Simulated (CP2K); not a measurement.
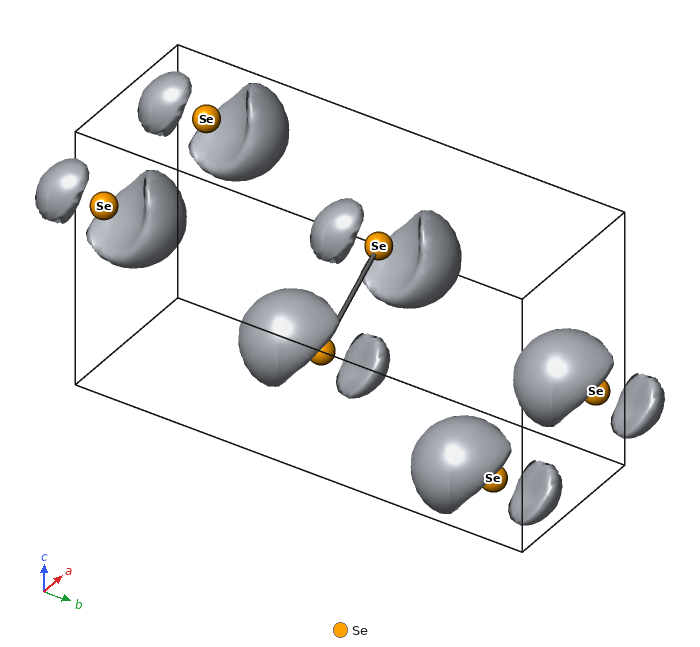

The picture shows: Se. Isosurface of the ELF at 0.85 (grey), seen at an oblique angle. Only the valence region is drawn (cores and ρ < 0.01 e/Å³ removed). Sticks mark near contacts.

Space group Cmcm; a structure from a database of computed crystals, not necessarily the ambient phase; computed pressure about 2 GPa in this cell.

Theory: CP2K 2026.2, Kohn-Sham DFT of a periodic cell, PBE, GTH-PBE with UZH-TZVP basis.

Identify the bonds, lone pairs and shells in this picture.

The ELF exceeds this value in eight lobes on Se, pointing away from the bonds (lone pairs, which may merge into one lobe), counted in one cell of 4 atoms. Any copies at cell faces, edges or corners count once. Along the contacts the grid gives the following. Se–Se (2.53 Å): the ELF peaks at about 0.80 between the atoms, as expected for a covalent bond.

Cost: the PBE single point behind this (2 atoms in its input) needed 24 s of wall time on one thread of Intel Xeon Platinum 8488C (Sapphire Rapids). Command: `OMP_NUM_THREADS=1 cp2k.psmp -i se_scf.inp -o se_scf.out`. The host was shared, so the time is rough.
